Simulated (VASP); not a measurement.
# Interstitial C in a supercell of ZrN, part 2 of 6

How easily does interstitial C form in ZrN? The host is relaxed first, then a supercell is run with and without the defect. The start is a cell from a database of measured crystal structures.

VASP 6.6.1, plane waves and PAW; the level of theory is named at each step.

Still holding for the runs below: The k-mesh is coarse for a metal.

So far. Step 2 (The host at zero pressure): The run ended after 3 ionic steps, 0.000 eV below its first step, once forces and stress met EDIFFG = -0.02.

The database entry behind the starting cell differs from later determinations by our own check (an axis about 0.5 % long against later determinations), so it need not match the best structure at ambient conditions.

## Step 3: The supercell without the defect

Level of this step: PBE; plane waves and PAW (Zr_sv, N) (VASP).

System of this step: ZrN. Symmetry: Fm-3m, No. 225, cubic system. The conventional cell has a = 4.597 Å, b = 4.597 Å, c = 4.597 Å, α = 90.00°, β = 90.00°, γ = 90.00°. Nearest to Zr lie 6 N at 2.30 Å. Nearest to N lie 6 Zr at 2.30 Å. Farther neighbours and most contacts between anions are not listed.

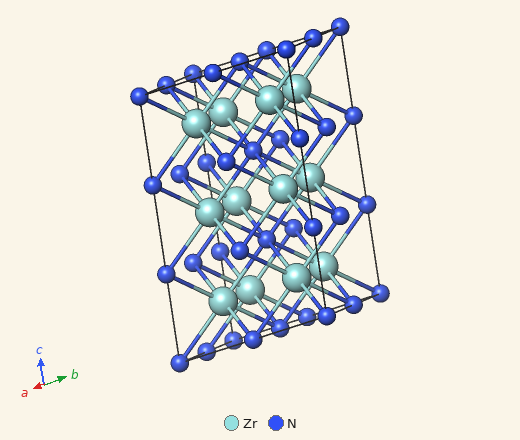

The cell of this step (zirconium light teal, nitrogen blue). Bonds to atoms that aren't drawn are left out. Some periodic images of atoms are drawn too.

The same cell, mesh and cutoff without the defect give the energy to subtract and, in a gapped host, the band edges to count from, so that most errors cancel.

INCAR reads:

```
SYSTEM = ZrN
PREC = Normal
ENCUT = 400
EDIFF = 1E-05
NELM = 120
ISMEAR = 1
SIGMA = 0.2
LREAL = Auto
ALGO = Fast
GGA = PE
NBANDS = 126
LORBIT = 11
LWAVE = .FALSE.
LCHARG = .FALSE.
KPAR = 4
```

POSCAR reads:

```
ZrN
1.0
    0.0000000000      4.5973872542      4.5973872542
    4.5973872542      0.0000000000      4.5973872542
    6.8960808813      6.8960808813      0.0000000000
Zr N
12 12
Direct
    0.2500000000      0.2500000000      0.1666666667
    0.2500000000      0.2500000000      0.5000000000
    0.2500000000      0.2500000000      0.8333333333
    0.2500000000      0.7500000000      0.1666666667
    0.2500000000      0.7500000000      0.5000000000
    0.2500000000      0.7500000000      0.8333333333
    0.7500000000      0.2500000000      0.1666666667
    0.7500000000      0.2500000000      0.5000000000
    0.7500000000      0.2500000000      0.8333333333
    0.7500000000      0.7500000000      0.1666666667
    0.7500000000      0.7500000000      0.5000000000
    0.7500000000      0.7500000000      0.8333333333
    0.0000000000      0.0000000000      0.0000000000
    0.0000000000      0.0000000000      0.3333333333
    0.0000000000      0.0000000000      0.6666666667
    0.0000000000      0.5000000000      0.0000000000
    0.0000000000      0.5000000000      0.3333333333
    0.0000000000      0.5000000000      0.6666666667
    0.5000000000      0.0000000000      0.0000000000
    0.5000000000      0.0000000000      0.3333333333
    0.5000000000      0.0000000000      0.6666666667
    0.5000000000      0.5000000000      0.0000000000
    0.5000000000      0.5000000000      0.3333333333
    0.5000000000      0.5000000000      0.6666666667
```

KPOINTS reads:

```
Automatic mesh
0
Gamma
4 4 3
0 0 0
```

PAW data sets: Zr_sv and N (PBE family, release 64).

The run is started by

```console
$ mpirun -np 4 vasp_std
```

The program printed:

```text
[banner, memory and clock lines left out]
running    4 mpi-ranks, on    1 nodes
 distrk:  each k-point on    1 cores,    4 groups
 distr:  one band on    1 cores,    1 groups

 POSCAR found type information on POSCAR ZrN
 POSCAR found :  2 types and      24 ions
 LDA part: xc-table for (Slater+PW92), standard interpolation
|                                                                             |
|           W    W    AA    RRRRR   N    N  II  N    N   GGGG   !!!           |
|           W    W   A  A   R    R  NN   N  II  NN   N  G    G  !!!           |
|           W    W  A    A  R    R  N N  N  II  N N  N  G       !!!           |
|           W WW W  AAAAAA  RRRRR   N  N N  II  N  N N  G  GGG   !            |
|           WW  WW  A    A  R   R   N   NN  II  N   NN  G    G                |
|           W    W  A    A  R    R  N    N  II  N    N   GGGG   !!!           |
|                                                                             |
|     Your reciprocal lattice and k-lattice belong to different lattice       |
|     classes:                                                                |
|                                                                             |
|        The reciprocal lattice is body-centered orthorhombic,                |
|        whereas your k-lattice is base-centered monoclinic.                  |
|                                                                             |
|     Results are often still useful ...                                      |
|                                                                             |

 POSCAR, INCAR and KPOINTS ok, starting setup
 FFT: planning ... GRIDC
 FFT: planning ... GRID_SOFT
 FFT: planning ... GRID
 WAVECAR not read
 entering main loop
       N       E                     dE             d eps       ncg     rms          rms(c)
DAV:   1     0.182050456336E+04    0.18205E+04   -0.95099E+04  4284   0.137E+03
DAV:   2    -0.939181291921E+02   -0.19144E+04   -0.18447E+04  4938   0.442E+02
DAV:   3    -0.272484402558E+03   -0.17857E+03   -0.17677E+03  6160   0.115E+02
DAV:   4    -0.285167383951E+03   -0.12683E+02   -0.12658E+02  6472   0.260E+01
DAV:   5    -0.285816056876E+03   -0.64867E+00   -0.64842E+00  6048   0.506E+00    0.739E+01
RMM:   6    -0.242636112118E+03    0.43180E+02   -0.20318E+02  4945   0.280E+01    0.340E+01
RMM:   7    -0.244108999863E+03   -0.14729E+01   -0.28414E+01  6041   0.112E+01    0.157E+01
RMM:   8    -0.244213809873E+03   -0.10481E+00   -0.46900E+00  6342   0.443E+00    0.172E+00
RMM:   9    -0.244408264971E+03   -0.19446E+00   -0.28465E+00  7250   0.250E+00    0.190E+00
RMM:  10    -0.244403791726E+03    0.44732E-02   -0.71240E-01  6344   0.172E+00    0.745E-01
RMM:  11    -0.244441023762E+03   -0.37232E-01   -0.36281E-01  7174   0.106E+00    0.510E-01
RMM:  12    -0.244443562329E+03   -0.25386E-02   -0.13083E-01  7423   0.613E-01    0.221E-01
RMM:  13    -0.244450875401E+03   -0.73131E-02   -0.73898E-02  7976   0.352E-01    0.516E-01
RMM:  14    -0.244453036757E+03   -0.21614E-02   -0.21994E-02  8197   0.229E-01    0.445E-01
RMM:  15    -0.244453678960E+03   -0.64220E-03   -0.96425E-03  8165   0.142E-01    0.384E-01
RMM:  16    -0.244453535576E+03    0.14338E-03   -0.31703E-03  7951   0.111E-01    0.274E-01
WARNING in EDDRMM: call to ZHEGV failed, returncode =   6  3     31
RMM:  17    -0.244453628850E+03   -0.93275E-04   -0.18924E-03  7644   0.643E-02    0.234E-01
WARNING in EDDRMM: call to ZHEGV failed, returncode =   8  4     71
RMM:  18    -0.244453587091E+03    0.41760E-04   -0.62891E-04  7489   0.614E-02    0.125E-01
RMM:  19    -0.244453590530E+03   -0.34396E-05   -0.42918E-04  7450   0.540E-02    0.215E-02
RMM:  20    -0.244453612143E+03   -0.21612E-04   -0.19983E-04  5891   0.238E-02    0.639E-03
WARNING in EDDRMM: call to ZHEGV failed, returncode =   6  3     26
WARNING in EDDRMM: call to ZHEGV failed, returncode =   6  3     33
WARNING in EDDRMM: call to ZHEGV failed, returncode =   6  3     68
RMM:  21    -0.244453620562E+03   -0.84195E-05   -0.92790E-05  4735   0.161E-02
   1 F= -.24445362E+03 E0= -.24444560E+03  d E =-.240471E-01
```

Elapsed: 4.6 min, on 4 MPI ranks of Intel Xeon Platinum 8488C (Sapphire Rapids), shared host; peak memory 1.6 GiB.

OUTCAR, selected parts (step 3):

```text
  LATTYP: Found a face centered orthorhombic cell.
 ALAT       =     6.5016874064
 B/A-ratio  =     1.7320508076
 C/A-ratio  =     2.4494897428

 Subroutine GETGRP returns: Found  4 space group operations
 (whereof  4 operations were pure point group operations)

The static configuration has the point symmetry C_2h.

 Found     17 irreducible k-points:

   k-points           NKPTS =     17   k-points in BZ     NKDIM =     17   number of bands    NBANDS=    126

   dimension x,y,z NGX =    32 NGY =   32 NGZ =   48
   dimension x,y,z NGXF=    64 NGYF=   64 NGZF=   96

   ENCUT  =  400.0 eV  29.40 Ry    5.42 a.u.  10.60 10.60 15.90*2*pi/ulx,y,z

   NELECT =     204.0000    total number of electrons

 E-fermi :  11.8877

 k-point     1 :       0.0000    0.0000    0.0000
  band No.  band energies     occupation
    ...
    100      10.1874      2.00000
    101      10.1874      2.00000
    102      11.4688      2.01165
    103      11.4689      2.01167
    104      11.4767      2.01334
    105      12.6684     -0.00000
    106      12.6684     -0.00000
    107      13.2305     -0.00000
    108      13.2306     -0.00000
    109      13.4271     -0.00000
    ...

 k-point     2 :       0.2500    0.0000    0.0000
  band No.  band energies     occupation
    ...
    101      11.5166      2.02478
    102      11.7685      1.83635
    103      11.8278      1.48223
    104      11.9013      0.88467
    105      11.9061      0.84489
    106      12.8700     -0.00000
    107      13.2975     -0.00000
    108      13.3416     -0.00000
    109      13.3701     -0.00000
    110      13.6926     -0.00000
    ...

  Total       -5.4385124     -5.4385124     -5.6704748     -0.7915828      0.4548680      0.4548680
  in kB      -29.8907073    -29.8907073    -31.1655998     -4.3506328      2.5000082      2.5000083
  external PRESSURE =     -30.3156715 kB  Pullay stress =       0.0000000 kB

  energy-cutoff  :      400.00
  volume of cell :      291.51
      direct lattice vectors                 reciprocal lattice vectors
     0.000000000  4.597387254  4.597387254    -0.108757425  0.108757425  0.108757425
     4.597387254  0.000000000  4.597387254     0.108757425 -0.108757425  0.108757425
     6.896080881  6.896080881  0.000000000     0.072504950  0.072504950 -0.072504950

 POSITION                                       TOTAL-FORCE (eV/Angst)
 -----------------------------------------------------------------------------------
      2.29869      2.29869      2.29869         0.000000      0.000000      0.000000
      4.59739      4.59739      2.29869        -0.000000      0.000000      0.000000
      6.89608      6.89608      2.29869        -0.000000      0.000000     -0.000000
      4.59739      2.29869      4.59739        -0.000000     -0.000000     -0.000000
      6.89608      4.59739      4.59739        -0.000000      0.000000      0.000000
      9.19477      6.89608      4.59739        -0.000000     -0.000000     -0.000000
      2.29869      4.59739      4.59739        -0.000000      0.000000     -0.000000
      4.59739      6.89608      4.59739        -0.000000      0.000000     -0.000000
      6.89608      9.19477      4.59739        -0.000000      0.000000     -0.000000
      4.59739      4.59739      6.89608         0.000000     -0.000000     -0.000000
      6.89608      6.89608      6.89608         0.000000     -0.000000     -0.000000
      9.19477      9.19477      6.89608        -0.000000     -0.000000      0.000000
      0.00000      0.00000      0.00000         0.000000      0.000000      0.000000
      2.29869      2.29869      0.00000        -0.000000     -0.000000      0.000000
      4.59739      4.59739      0.00000         0.000000      0.000000      0.000000
      2.29869      0.00000      2.29869         0.000000     -0.000000      0.000000
      4.59739      2.29869      2.29869        -0.000000     -0.000000      0.000000
      6.89608      4.59739      2.29869         0.000000      0.000000      0.000000
      0.00000      2.29869      2.29869        -0.000000      0.000000      0.000000
      2.29869      4.59739      2.29869        -0.000000     -0.000000      0.000000
      4.59739      6.89608      2.29869         0.000000      0.000000      0.000000
      2.29869      2.29869      4.59739        -0.000000     -0.000000      0.000000
      4.59739      4.59739      4.59739        -0.000000      0.000000      0.000000
      6.89608      6.89608      4.59739         0.000000     -0.000000      0.000000
 -----------------------------------------------------------------------------------
    total drift:                                0.000000      0.000000     -0.000000

  FREE ENERGIE OF THE ION-ELECTRON SYSTEM (eV)
  ---------------------------------------------------
  free  energy   TOTEN  =      -244.4536205620 eV

  energy  without entropy=     -244.4295734479  energy(sigma->0) =     -244.44560486

 total charge
# of ion       s       p       d       tot
------------------------------------------
    1        2.159   6.028   1.661   9.848
    2        2.159   6.028   1.661   9.848
    3        2.159   6.028   1.661   9.848
    4        2.159   6.028   1.661   9.848
    5        2.159   6.028   1.661   9.848
    6        2.159   6.028   1.661   9.848
    7        2.159   6.028   1.661   9.848
    8        2.159   6.028   1.661   9.848
    9        2.159   6.028   1.661   9.848
   10        2.159   6.028   1.661   9.848
   11        2.159   6.028   1.661   9.848
   12        2.159   6.028   1.661   9.848
   13        1.255   2.423   0.000   3.678
   14        1.255   2.423   0.000   3.678
   15        1.255   2.423   0.000   3.678
   16        1.255   2.423   0.000   3.678
   17        1.255   2.423   0.000   3.678
   18        1.255   2.423   0.000   3.678
   19        1.255   2.423   0.000   3.678
   20        1.255   2.423   0.000   3.678
   21        1.255   2.423   0.000   3.678
   22        1.255   2.423   0.000   3.678
   23        1.255   2.423   0.000   3.678
   24        1.255   2.423   0.000   3.678
--------------------------------------------------
tot         40.969 101.415  19.931 162.314

[... 7 further parts left out ...]
```

Numbers from this step:

* electronic cycles: 21
* electrons: 204
* free energy (TOTEN): -244.4536 eV
* energy at zero smearing: -244.4456 eV
* Fermi energy: 11.89 eV

At this cutoff and mesh the cell shows a pressure of -3.0 GPa, where the relaxation had removed it: an error of the smaller basis, which host and defect cells share.

The host is treated as a metal, as its relaxation found a gap under 0.3 eV or none, and only the neutral defect is run.

(Part 2 of 6 ends here.)

[Lines on the potential files, build, host, timing and source positions are cut from VASP's logs without a mark.]

[Logs are printed without paths, hosts, clocks, repeated set-up lines and the standing remarks that a program may print on its own settings, such as how far it seeks lower states.]

[Hosts, paths, dates, database ids (printed as entryN), source tags and the programs' standing remarks are cut or masked in the printed files.]

[Runs that stopped without an error message from VASP are left out.]

[In band tables of VASP the shares of atoms and orbitals are scaled to a sum of 1 inside the atoms' spheres.]
